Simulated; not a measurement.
**MnHg: density, localisation and related maps**

```
CELL_PARAMETERS angstrom
3.19050 0.00000 0.00000
0.00000 3.19050 0.00000
0.00000 0.00000 3.19069
ATOMIC_POSITIONS crystal
Mn 0.50000 0.50000 0.50000
Hg 0.00000 0.00000 0.00000
```

Space group Pm-3m; computed pressure about 5 GPa in this cell; spin-polarised.

Level of theory: DFT PBEsol, scalar-relativistic, plane waves, PAW.

Core electrons are frozen (PAW), and the valence fields are smoothed inside the atomic spheres.

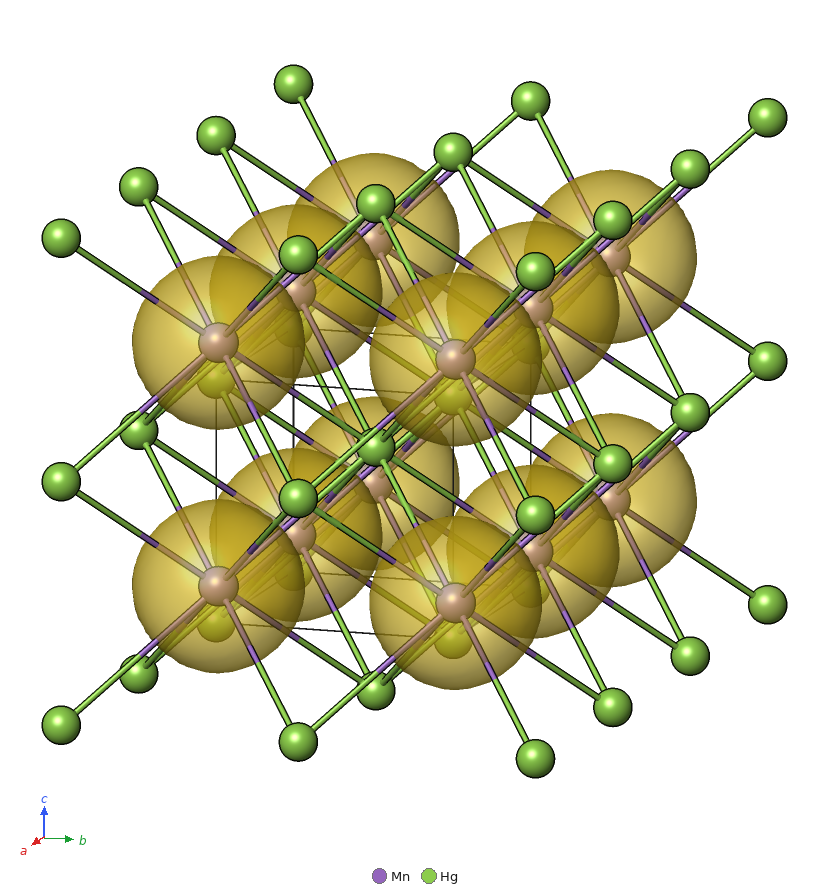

Figure 1. Isosurfaces of the magnetisation density (up minus down) at +0.08 (yellow) and −0.08 e/Å³ (cyan), seen slightly off an axis. Sticks mark near contacts.

### Which atoms carry the moments, and with what signs?

The spin density sits on Mn: +3.6 μB in one cell of 2 atoms: parallel moments, as they must be, since the calculation's own cell holds one magnetic site. The cell of the calculation (2 atoms) carries 3.6 μB of net spin moment. Only one sign reaches the isovalue.

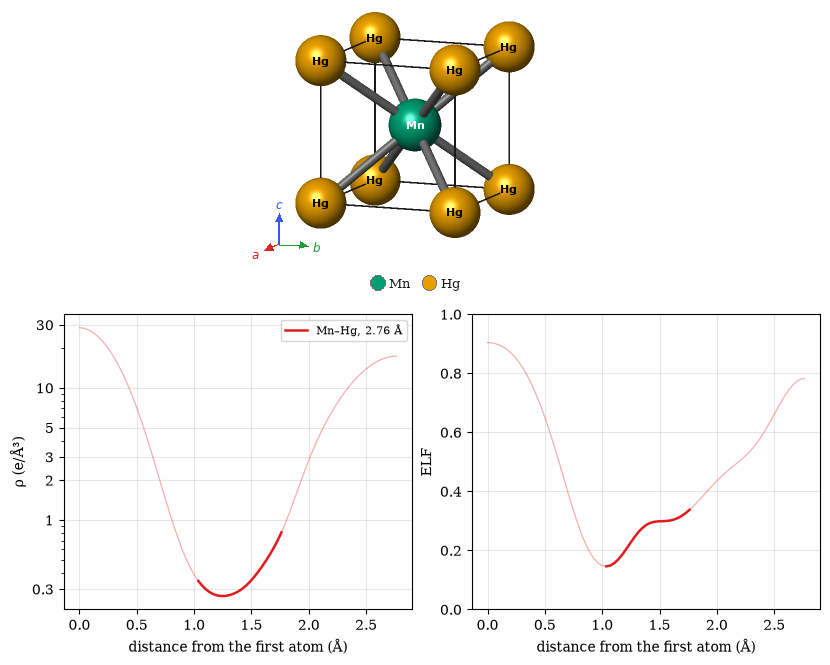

Figure 2. Valence charge density (pseudo) and electron localisation function along straight lines between neighbouring atoms. Thin, pale parts lie inside the atomic spheres. The structure is drawn too.

### What can be read from the curves?

Mn–Hg (2.76 Å): ρ at the midpoint is about 0.29 e/Å³; the ELF is about 0.30 at the midpoint (no localised pair shows between them).

### Metal or insulator at this level of theory?

It is gapless in this calculation (a metal or semimetal).

The PBEsol cell relaxation behind this (2 atoms in its input) took 93 s (wall time) on one thread of Arm Neoverse V2, with a peak memory of 0.52 GiB. Command: `dft run input.yaml --threads 1 --pin off --max-ram 3072MiB --backend cpu --events-out ev --progress --plain --runs-dir out`. The host was shared, and the program was a development build.
